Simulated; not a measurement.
**B₂H (sextet): correlated methods under varied settings**

What do other methods and options give for B₂H (sextet) at this geometry, and how long do they take?

Program: an electronic-structure code, Gaussian basis. Level of theory: the settings change from run to run. These are calculated values, not measurements.

16 further runs of the same task are left out: 9 that didn't finish, 7 set aside as unsound or not needed.

### Step 1. What is computed

The geometry is a PBE0/def2-TZVP stationary point (not a proven minimum) of the parent state, kept for this charge and spin.

3 atoms, charge 0, spin multiplicity 6.

Atoms are counted from 1 here; the program's logs count them from 0.

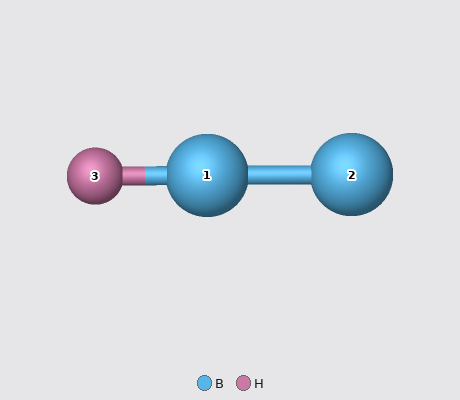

The structure; boron blue, hydrogen pink; atoms are numbered from 1 in the order of the file.

### Step 2. HF/cc-pVDZ

Contents of in.yaml:

```yaml
crystal:
  periodic: [false, false, false]
  atoms:
    - {symbol: B, position_ang: [0.000000, 0.000000, 0.114060]}
    - {symbol: B, position_ang: [0.000000, 0.000000, -1.406367]}
    - {symbol: H, position_ang: [0.000000, 0.000000, 1.292307]}
basis:
  gaussian: {orbitals: cc-pVDZ}
magnetization: {spin_polarized: false, initial_magnetization: 5}
hamiltonian: {xc: hf}
output: {forces: true, orbitals: {seedname: orbitals}}
```

The run is started by

```console
> dft run in.yaml --threads 1 --pin off --events-out ev --progress --plain --max-ram 2393MiB
```

Output:

```text
Functional definition: HF
  name "HF"
  cite "Fock, Z. Phys. 61, 126 (1930) doi:10.1007/BF01340294"
  parent pbe
  exchange = exact_x
  correlation = 0
308 factors; integrals over basis functions are off by at most 1.3e-3 eV
mean field evaluation 1: about -1345.2145 eV, gradient 1.1e1 eV
mean field evaluation 2: about -1345.2179 eV, gradient 1.1e1 eV
mean field evaluation 4: about -1346.6917 eV, gradient 1.3e0 eV
mean field evaluation 8: about -1346.5861 eV, gradient 1.4e0 eV
mean field evaluation 16: about -1347.3337 eV, gradient 2.3e-5 eV
mean field evaluation 32: about -1346.7680 eV, gradient 1.3e0 eV
mean field -1347.33373399 eV, -49.5136014687 hartree, gradient 2.3e-5 eV, S^2 8.750000; 1 other end points of the search recorded, 0 dependent functions left out
the calculation of the forces begins
reference -1347.33373399 eV, -49.5136014687 hartree; 8, 3 occupied and 25, 30 virtual orbitals, 308 factors
Total energy: -1347.33373399 eV, -49.5136014687 hartree
Atom 0 at     0.000000     0.000000     0.114060 Å, force     0.000000     0.000000     7.468593 eV/Å
Atom 1 at     0.000000     0.000000    -1.406367 Å, force    -0.000000    -0.000000    -7.489023 eV/Å
Atom 2 at     0.000000     0.000000     1.292307 Å, force    -0.000000    -0.000000     0.020430 eV/Å
Dipole moment:     0.000000    -0.000000     0.195830 e Å
```

It took 0.3 s on 1 thread of Intel Xeon Platinum 8259CL at 2.50GHz, shared host.

### Step 3. NEVPT4(SD)(7,7)/def2-SVP

in.yaml, as its differences from that of step 2:

```diff
@@ -7,5 +7,5 @@
 basis:
-  gaussian: {orbitals: cc-pVDZ}
+  gaussian: {orbitals: def2-SVP, point_charges: [{charge: -1.00, position_ang: [3.045, -0.752, 0.463]}]}
 magnetization: {spin_polarized: false, initial_magnetization: 5}
-hamiltonian: {xc: hf}
-output: {forces: true, orbitals: {seedname: orbitals}}
+correlation: {method: fic_nevpt4_sd, electrons: outside_noble_gas, active_space: {window: {electrons: 7, orbitals: 7}}}
+accuracy: high
```

Same command.

Output:

```text
Functional definition: HF
  name "HF"
  cite "Fock, Z. Phys. 61, 126 (1930) doi:10.1007/BF01340294"
  parent pbe
  exchange = exact_x
  correlation = 0
651 factors; integrals over basis functions are off by at most 3.4e-9 eV
mean field evaluation 1: about -1344.3263 eV, gradient 1.2e1 eV
mean field evaluation 2: about -1344.3300 eV, gradient 1.2e1 eV
mean field evaluation 4: about -1345.8837 eV, gradient 1.5e0 eV
mean field evaluation 8: about -1345.7299 eV, gradient 1.8e0 eV
mean field evaluation 16: about -1346.6316 eV, gradient 1.0e-4 eV
mean field evaluation 32: about -1346.3840 eV, gradient 1.1e-4 eV
mean field -1346.63157250 eV, -49.4877975098 hartree, gradient 1.7e-8 eV, S^2 8.750000; 6 other end points of the search recorded, 0 dependent functions left out
reference -1346.63157250 eV, -49.4877975098 hartree; 8, 3 occupied and 25, 30 virtual orbitals, 651 factors
state -1347.13125125 eV, -49.5061603652 hartree
state -1347.13125125 eV, -49.5061603652 hartree; corrected -1349.02838748 eV, -49.5758788356 hartree
Total energy: -1349.02838748 eV, -49.5758788356 hartree
```

It took 1.3 s on 1 thread of Intel Xeon Platinum 8259CL at 2.50GHz, shared host.

From the report: 49 determinants; active occupations 1.97, 1.00, 1.00, 1.00, 1.00, 1.00, 0.03.

### Step 4. BCCD(T)/6-31G

Contents of in.yaml:

```yaml
crystal:
  periodic: [false, false, false]
  atoms:
    - {symbol: B, position_ang: [0.000000, 0.000000, 0.114060]}
    - {symbol: B, position_ang: [0.000000, 0.000000, -1.406367]}
    - {symbol: H, position_ang: [0.000000, 0.000000, 1.292307]}
basis:
  gaussian: {orbitals: 6-31G}
magnetization: {spin_polarized: false, initial_magnetization: 5}
hamiltonian: {xc: {name: r2SCAN}}
correlation: {method: bccd_t, electrons: outside_noble_gas}
```

Same command.

Output:

```text
Functional definition: r2SCAN
  name "r2SCAN"
  cite "Furness, Kaplan, Ning, Perdew & Sun, J. Phys. Chem. Lett. 11, 8208 (2020) doi:10.1021/acs.jpclett.0c02405"
  cite "Furness, Kaplan, Ning, Perdew & Sun, J. Phys. Chem. Lett. 11, 9248 (2020) doi:10.1021/acs.jpclett.0c03077"
  parent r2scan
  parameter k0 = 0.174
  parameter k1 = 0.065
  parameter a1 = 4.9479
  exchange = r2scan_x(k0 = k0, k1 = k1, a1 = a1)
  correlation = r2scan_c
284 factors; integrals over basis functions are off by at most 2.3e-4 eV
mean field evaluation 1: about -1352.3262 eV, gradient 8.5e0 eV
mean field evaluation 2: about -1352.3193 eV, gradient 8.5e0 eV
mean field evaluation 4: about -1353.2103 eV, gradient 3.9e0 eV
mean field evaluation 8: about -1353.2922 eV, gradient 2.0e0 eV
mean field evaluation 16: about -1353.3549 eV, gradient 5.1e-2 eV
mean field evaluation 32: about -1353.3550 eV, gradient 1.3e-4 eV
mean field evaluation 64: about -1353.1452 eV, gradient 4.3e0 eV
mean field -1353.35503461 eV, -49.7348801850 hartree, gradient 3.8e-6 eV, S^2 8.750000; 5 other end points of the search recorded, 0 dependent functions left out
2 core orbitals not correlated: weight in the atoms' cores, before any rotation towards them, 1.000 or more for the frozen orbitals, at most 0.000 for the correlated occupied ones
reference -1346.20771015 eV, -49.4722208558 hartree; 6, 1 occupied and 12, 17 virtual orbitals, 284 factors
second order -1.30253200 eV of doubles, -0.09959896 eV of singles
cycle   1  -1.73102553 eV  change   -3.3e-1 eV  update   5.6e-2
cycle   2  -1.90096298 eV  change   -1.7e-1 eV  update   2.6e-2
cycle   3  -1.91337493 eV  change   -1.2e-2 eV  update   7.1e-3
cycle   4  -1.91402377 eV  change   -6.5e-4 eV  update   2.5e-3
cycle   5  -1.91415479 eV  change   -1.3e-4 eV  update   9.6e-4
cycle   6  -1.91374510 eV  change    4.1e-4 eV  update   4.0e-4
cycle   7  -1.91383644 eV  change   -9.1e-5 eV  update   2.6e-4
cycle   8  -1.91360340 eV  change    2.3e-4 eV  update   1.7e-4
cycle   9  -1.91349864 eV  change    1.0e-4 eV  update   8.4e-5
cycle  10  -1.91351015 eV  change   -1.2e-5 eV  update   3.3e-5
cycle  11  -1.91350621 eV  change    3.9e-6 eV  update   1.2e-5
cycle  12  -1.91349548 eV  change    1.1e-5 eV  update   4.6e-6
cycle  13  -1.91349489 eV  change    5.9e-7 eV  update   1.2e-6
perturbative correction -0.04022629 eV, -0.0014782889 hartree
Total energy: -1348.16143133 eV, -49.5440187848 hartree
```

Run time: 2.9 s. Hardware: 1 thread of Intel Xeon Platinum 8259CL at 2.50GHz, shared host.

From the report: correlation -1.9537 eV; largest double amplitude 0.09.

### Step 5. CASSCF(5,9)/def2-SVP

in.yaml, as its differences from that of step 4:

```diff
@@ -7,5 +7,5 @@
 basis:
-  gaussian: {orbitals: 6-31G}
+  gaussian: {orbitals: def2-SVP}
 magnetization: {spin_polarized: false, initial_magnetization: 5}
-hamiltonian: {xc: {name: r2SCAN}}
-correlation: {method: bccd_t, electrons: outside_noble_gas}
+correlation: {active_space: {window: {electrons: 5, orbitals: 9}}}
+output: {forces: true}
```

Same command.

Output:

```text
Functional definition: HF
  name "HF"
  cite "Fock, Z. Phys. 61, 126 (1930) doi:10.1007/BF01340294"
  parent pbe
  exchange = exact_x
  correlation = 0
341 factors; integrals over basis functions are off by at most 1.3e-3 eV
mean field evaluation 1: about -1344.0616 eV, gradient 1.1e1 eV
mean field evaluation 2: about -1344.0652 eV, gradient 1.1e1 eV
mean field evaluation 4: about -1345.5260 eV, gradient 1.4e0 eV
mean field evaluation 8: about -1345.3682 eV, gradient 1.7e0 eV
mean field evaluation 16: about -1346.2501 eV, gradient 1.4e-4 eV
mean field evaluation 32: about -1346.1745 eV, gradient 2.0e0 eV
mean field -1346.25009654 eV, -49.4737785266 hartree, gradient 2.1e-6 eV, S^2 8.750000; 3 other end points of the search recorded, 0 dependent functions left out
reference -1346.25009654 eV, -49.4737785266 hartree; 8, 3 occupied and 25, 30 virtual orbitals, 341 factors
state -1346.57819555 eV, -49.4858359428 hartree
the calculation of the forces begins
Total energy: -1346.57819555 eV, -49.4858359428 hartree
Atom 0 at     0.000000     0.000000     0.114060 Å, force     0.000000     0.000000     7.466099 eV/Å
Atom 1 at     0.000000     0.000000    -1.406367 Å, force     0.000000    -0.000000    -7.524242 eV/Å
Atom 2 at     0.000000     0.000000     1.292307 Å, force    -0.000000    -0.000000     0.058143 eV/Å
Dipole moment:    -0.000000     0.000000     0.191012 e Å
```

Run time: 2 s. Hardware: 1 thread of Intel Xeon Platinum 8259CL at 2.50GHz, shared host.

From the report: 126 determinants; active occupations 1.00, 1.00, 1.00, 0.99, 0.99, 0.01, 0.01, 0.00, 0.00.

### Step 6. CASSCF(5,9)/6-31G*

in.yaml, as its differences from that of step 5:

```diff
@@ -7,5 +7,6 @@
 basis:
-  gaussian: {orbitals: def2-SVP}
+  gaussian: {orbitals: "6-31G*"}
 magnetization: {spin_polarized: false, initial_magnetization: 5}
 correlation: {active_space: {window: {electrons: 5, orbitals: 9}}}
+accuracy: high
 output: {forces: true}
```

Launched as before.

Output:

```text
Functional definition: HF
  name "HF"
  cite "Fock, Z. Phys. 61, 126 (1930) doi:10.1007/BF01340294"
  parent pbe
  exchange = exact_x
  correlation = 0
597 factors; integrals over basis functions are off by at most 2.8e-9 eV
mean field evaluation 1: about -1344.9607 eV, gradient 1.2e1 eV
mean field evaluation 2: about -1344.9667 eV, gradient 1.2e1 eV
mean field evaluation 4: about -1346.4261 eV, gradient 1.6e0 eV
mean field evaluation 8: about -1346.0897 eV, gradient 3.0e0 eV
mean field evaluation 16: about -1347.1569 eV, gradient 5.0e-4 eV
mean field evaluation 32: about -1346.7733 eV, gradient 2.8e0 eV
mean field -1347.15689278 eV, -49.5071026739 hartree, gradient 1.8e-8 eV, S^2 8.750000; 2 other end points of the search recorded, 0 dependent functions left out
reference -1347.15689278 eV, -49.5071026739 hartree; 8, 3 occupied and 24, 29 virtual orbitals, 597 factors
state -1347.48594481 eV, -49.5191951129 hartree
the calculation of the forces begins
Total energy: -1347.48594481 eV, -49.5191951129 hartree
Atom 0 at     0.000000     0.000000     0.114060 Å, force     0.000000    -0.000000     7.537332 eV/Å
Atom 1 at     0.000000     0.000000    -1.406367 Å, force    -0.000000     0.000000    -7.331041 eV/Å
Atom 2 at     0.000000     0.000000     1.292307 Å, force    -0.000000     0.000000    -0.206292 eV/Å
Dipole moment:    -0.000000     0.000000     0.186575 e Å
```

Wall time 3.2 s (1 thread of Intel Xeon Platinum 8259CL at 2.50GHz, shared host).

From the report: 126 determinants; active occupations 1.00, 1.00, 1.00, 0.99, 0.99, 0.01, 0.01, 0.00, 0.00.

### Step 7. BCCD/def2-mTZVP

in.yaml, as its differences from that of step 6:

```diff
@@ -7,6 +7,6 @@
 basis:
-  gaussian: {orbitals: "6-31G*"}
+  gaussian: {orbitals: def2-mTZVP}
 magnetization: {spin_polarized: false, initial_magnetization: 5}
-correlation: {active_space: {window: {electrons: 5, orbitals: 9}}}
-accuracy: high
+hamiltonian: {xc: {name: PBE}}
+correlation: {method: bccd, electrons: all}
 output: {forces: true}
```

Same command.

Output:

```text
Functional definition: PBE
  name "PBE"
  cite "Perdew, Burke & Ernzerhof, Phys. Rev. Lett. 77, 3865 (1996) doi:10.1103/PhysRevLett.77.3865"
  parent pbe
  parameter kappa = 0.804
  parameter beta = 0.06672455060314922
  exchange = pbe_x(kappa = kappa, mu = beta*pi^2/3)
  correlation = pbe_c(beta = beta)
387 factors; integrals over basis functions are off by at most 9.6e-4 eV
mean field evaluation 1: about -1349.7949 eV, gradient 1.9e1 eV
mean field evaluation 2: about -1349.7883 eV, gradient 1.9e1 eV
mean field evaluation 4: about -1351.3700 eV, gradient 1.0e1 eV
mean field evaluation 8: about -1352.3708 eV, gradient 3.6e0 eV
mean field evaluation 16: about -1352.4846 eV, gradient 1.6e0 eV
mean field evaluation 32: about -1352.5140 eV, gradient 2.5e-6 eV
mean field evaluation 64: about -1341.3364 eV, gradient 1.4e1 eV
mean field -1352.51398453 eV, -49.7039721646 hartree, gradient 7.3e-6 eV, S^2 8.750000; 3 other end points of the search recorded, 0 dependent functions left out
mean field evaluation 96: about -1347.5429 eV, gradient 1.9e-4 eV
reference -1346.85143971 eV, -49.4958774807 hartree; 8, 3 occupied and 33, 38 virtual orbitals, 387 factors
second order -3.22357580 eV of doubles, -0.26547920 eV of singles
cycle   1  -3.84136915 eV  change   -3.9e-1 eV  update   5.7e-2
cycle   2  -3.98472425 eV  change   -1.4e-1 eV  update   2.3e-2
cycle   3  -4.02059812 eV  change   -3.6e-2 eV  update   1.0e-2
cycle   4  -4.02083582 eV  change   -2.4e-4 eV  update   4.3e-3
cycle   5  -4.02032433 eV  change    5.1e-4 eV  update   2.1e-3
cycle   6  -4.01970919 eV  change    6.2e-4 eV  update   1.4e-3
cycle   7  -4.01914496 eV  change    5.6e-4 eV  update   9.2e-4
cycle   8  -4.01887299 eV  change    2.7e-4 eV  update   4.3e-4
cycle   9  -4.01879764 eV  change    7.5e-5 eV  update   1.3e-4
cycle  10  -4.01879257 eV  change    5.1e-6 eV  update   4.1e-5
cycle  11  -4.01878973 eV  change    2.8e-6 eV  update   1.4e-5
cycle  12  -4.01878932 eV  change    4.1e-7 eV  update   4.8e-6
cycle  13  -4.01878868 eV  change    6.3e-7 eV  update   1.4e-6
WARN: these amplitudes may be one of several solutions (largest doubles amplitude 0.08, level shift 0.43 eV)
the calculation of the forces begins
Total energy: -1350.87022840 eV, -49.6435652408 hartree
Atom 0 at     0.000000     0.000000     0.114060 Å, force     0.000000    -0.000000     4.472064 eV/Å
Atom 1 at     0.000000     0.000000    -1.406367 Å, force     0.000000     0.000000    -5.619174 eV/Å
Atom 2 at     0.000000     0.000000     1.292307 Å, force    -0.000000     0.000000     1.147110 eV/Å
Dipole moment:     0.000000     0.000000     0.394602 e Å
```

Wall time 6 s (1 thread of Intel Xeon Platinum 8259CL at 2.50GHz, shared host).

From the report: correlation -4.0188 eV; largest double amplitude 0.08. The report flags that the cluster equations may have other roots.

### Step 8. The runs in one table

Where basis and cores are those of an earlier FCI/6-31G run (-1348.2043 eV), and the state is the same kind, the miss against it is given. † marks a result that the program doubts.

```
                                           level         correlated  functions  energy (eV)  from FCI (meV)   time
                                      HF/cc-pVDZ                            33   -1347.3337                  0.3 s
NEVPT4(SD)(7,7)/def2-SVP (beside a point charge)  outside noble gas         33   -1349.0284                  1.3 s
              BCCD(T)/6-31G (on r2SCAN orbitals)  outside noble gas         20   -1348.1614            42.9  2.9 s
                            CASSCF(5,9)/def2-SVP                            33   -1346.5782                    2 s
                              CASSCF(5,9)/6-31G*                            32   -1347.4859                  3.2 s
             BCCD/def2-mTZVP (on PBE orbitals) †                all         41   -1350.8702                    6 s
```

### Step 9. Results

```
quantity                                     value
    runs                                         6
quickest                         HF/cc-pVDZ, 0.3 s
 slowest  BCCD/def2-mTZVP (on PBE orbitals) †, 6 s
```

What this shows: Total energies in different bases, with other cores or another treatment of relativity can't be set against each other. BCCD/def2-mTZVP (on PBE orbitals) † took 20 times as long as HF/cc-pVDZ; the jobs differ in more than the method. Cores frozen from Kohn-Sham orbitals shift the total energy.
